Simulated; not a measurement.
# CaO (Fm-3m):I_O, thermodynamic levels from a 54-atom cell, part 2 of 2

Charge states of I_O in CaO (Fm-3m), set against the band edges. Model: a cell of 54 host atoms with 1 O taken out and 1 I put in.

Place-levels on r2SCAN runs: charge-transition levels and formation energies with image-charge correction and potential alignment at the atomic sites; PAW set soft_1.

So far: The structure; Charge states; Placing the levels, r2SCAN.

### 3. Placing the levels, r2SCAN (continued)

Levels between the charges placed, in eV above the valence top:

```
        gap (eV)  (+1/0)  (0/−1)
r2SCAN      4.20    4.17    4.24
```

Corrections by state:

```
charge  moment (μB)  image terms and alignment (eV)  band filling (eV)  ε used  over the lowest of its charge, as the program ranks them, band filling apart (eV)
    +1          0.0                           0.657                  -   16.67                                                                              0.000
     0          1.0                           0.000                  -       -                                                                              0.000
    −1          0.0                          -0.494             -0.105   16.67                                                                              0.000
    −1          2.0                          -0.491                  -   16.67                                                                              0.336
```

The charged structures listed were also run neutral, and place-levels reads from each pair, by the potential or the spins, how wide the charge is by which they differ; that can be the carrier of either run.

```
charge  rms radius (Å)  spread where it is widest against the cell (Å)  wide from (Å)  reading
    +1             6.3                                            3.66           1.44     wide
    −1             6.2                                            3.60           1.44     wide
```

The neutral runs of these pairs need not share the spin of the lowest neutral state, and very wide values only mean spread over the cell.

From the program's caveats on the states, each cut to its opening words:

- charge +1: how wide its charge is, is not read beside other atoms or cores, and a band state would take no correction
- charge +1, 0 (1 μB), −1, −1 (2 μB): its alignment with the host at atomic sites is doubtful: the cell is too small to show whether the defect's potential has decayed: take a larger one
- charge 0 (1 μB): its moments are held at its close (magnetization.spin_locking), by a field of 0.073 eV a Bohr magneton, and its energy and levels are of the state that this [...]
- charge 0 (1 μB), −1 (2 μB): flagged: stability check not made
- charge −1: it parts from the run at its places by a charge that spreads by about 3.6 Å along one vector (1.4 Å or more is wide), by its potential at epsilon 3.85, taken [...]
- charge −1: a band-filling correction moves a carrier to the host's band edge, which changes its energy by -0.105 eV
- charge −1: the host's ions (past the first shell or, of a walk that freed a part, those that it held) aren't shown at rest: they stand up to 0.085 Å off their sites, 0.93 [...]
- charge −1 (2 μB): it parts from the run at its places by a charge that spreads by about 3.3 Å along one vector (1.4 Å or more is wide), by its potential at epsilon 3.85, taken [...]
- charge −1 (2 μB): its moments are held at its close (magnetization.spin_locking), by a field of 0.280 eV a Bohr magneton, and its energy and levels are of the state that this [...]

Chemical potentials of the elements' reference phases, run alike. Formation energy by charge state (elemental references; gap 4.20 eV):

```
charge  at valence top (eV)  at conduction bottom (eV)  correction included (eV)
    +1                 5.49                       9.69                      0.66
     0                 9.66                       9.66                      0.00
    −1                13.91                       9.71                     -0.60
```

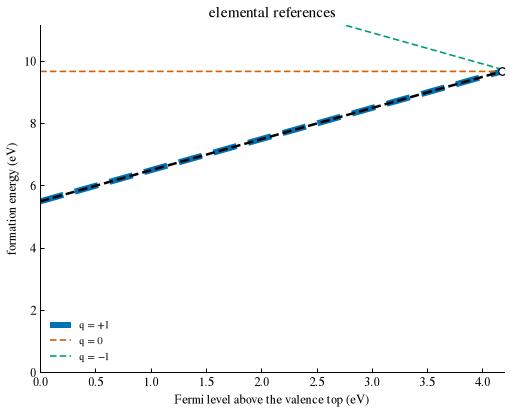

Formation energy against Fermi level; the thick line follows the lowest charge state and circles mark the transition levels.

The charge transition levels (eV, zero at the valence-band top of the host):

```
     conduction bottom  valence top
I_O               4.20         0.00
```

```
      level  energy (eV)
I_O  (+1/0)         4.17
I_O  (0/−1)         4.24
```

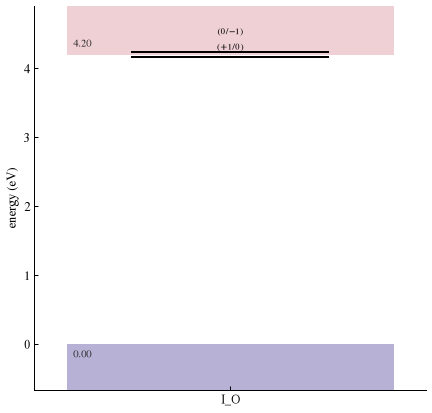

Charge transition levels. Shaded: valence and conduction bands.

### 4. Effect of the sampling

The relaxations' own energies give the levels at their sampling, for comparison.

Input file levels.relax_mesh.yaml:

```yaml
host:
  run: host.relax.run
states: [qm1.relax.run, q0_M1.relax.run, qp1.relax.run, qm1_M2.relax.run]
chemical_potentials:
  O:
    energy: -565.989614
    dataset: <sha256 of the dataset>
  I:
    energy: -7528.116164
    dataset: "<sha256 of the dataset>"
```

On the command line:

```bash
dft place-levels levels.relax_mesh.yaml -- --threads 4 --pin off --max-ram 15073MiB
```

Log:

```text
(+1/0) 4.226 eV above the valence edge (+4.289 eV without the band-filling correction), in the conduction band
[...]
formation energy of charge +1: +5.546 eV with the Fermi level at the valence edge
formation energy of charge 0: +9.772 eV with the Fermi level at the valence edge
formation energy of charge -1: +14.024 eV with the Fermi level at the valence edge
  edges by r2scan, gap 4.183 eV; the host is sampled to repeats of 10.17 Å
[... the lines on each state left out ...]
```

It took 0.25 s on 4 threads of Intel Xeon Platinum 8259CL at 2.50GHz (Skylake/Cascade Lake), shared host.

Levels between neighbouring charges, in eV above the valence top:

```
                        gap (eV)  (+1/0)  (0/−1)
one point at (¼, ¼, ¼)      4.18    4.23    4.25
  a 2×2×2 shifted mesh      4.20    4.17    4.24
```

Going from one point at (¼, ¼, ¼) to a 2×2×2 shifted mesh moves formation energies against the elements by up to 0.12 eV; band-filling terms, which differ between samplings, are in these energies.

### 5. Summary of results

- gap of the host: 4.20 eV (r2SCAN)
- level (plus 1/0): 4.17 eV above the valence top
- level (0/minus 1): 4.24 eV above the valence top, past the conduction bottom (4.35 eV above the valence top without the band-filling term)
- lowest of the charges placed, just above the valence top (0.02 eV): +1
- lowest of the charges placed, just below the conduction bottom (0.02 eV): 0
- lowest formation energy at mid-gap of the charges run, elemental references: 7.59 eV

Of the charges placed (−1, 0 and +1), the lowest changes at 4.17 eV (+1/0) above the valence top, in a gap of 4.20 eV. (+1/0) lies nearer to a band edge than the share of the finite-size correction in it (0.66 eV), and that correction holds for a localised charge alone. (+1/0) lies 0.02 eV from a band edge, less than the doubt on such levels. Charges above +1 were not placed, so these runs say nothing of levels that involve them. States placed: +1 at 0 μB; 0 at 1 μB; −1 at 0 μB and 2 μB. Other spin states or structures, where not listed, weren't placed. The program finds carriers beyond a band edge of the host and adds a band-filling term at charge −1 (-0.10 eV); steps to such a charge show no bound level, and a defect level inside a band would be read the same way. I is taken at its element; compounds, which aren't counted here, bound the chemical potentials and would shift these formation energies. Going from one point at (¼, ¼, ¼) to a 2×2×2 shifted mesh moves formation energies against the elements by up to 0.12 eV; band-filling terms, which differ between samplings, are in these energies. The program doubts the alignment of potentials for at least one state, a sign that the cell is small. What this leaves open: r2SCAN makes the gap too small and tends to spread out bound carriers; where a gas molecule sets a chemical potential or the host's formation energy, its binding is uncorrected; spin–orbit coupling, which can matter with heavy atoms, is left out; force components of up to 0.12 eV/Å remain in a run at the final settings.

[Logs are printed without paths, hosts, clocks, repeated set-up lines and the standing remarks that a program may print on its own settings, such as how far it seeks lower states.]

[Hosts, paths, dates, database ids (printed as entryN), source tags and the programs' standing remarks are cut or masked in the printed files.]

[Where a table of states has a column of steps, it counts the stored structures, which are thinned; the runs took as many ionic steps or more.]

[A defect's name tells the site on which it was built; relaxed atoms can leave that site.]

[For some hosts the program warned that the k-mesh of the response run may be too coarse for force constants and the static dielectric constant; such warnings are not shown here.]
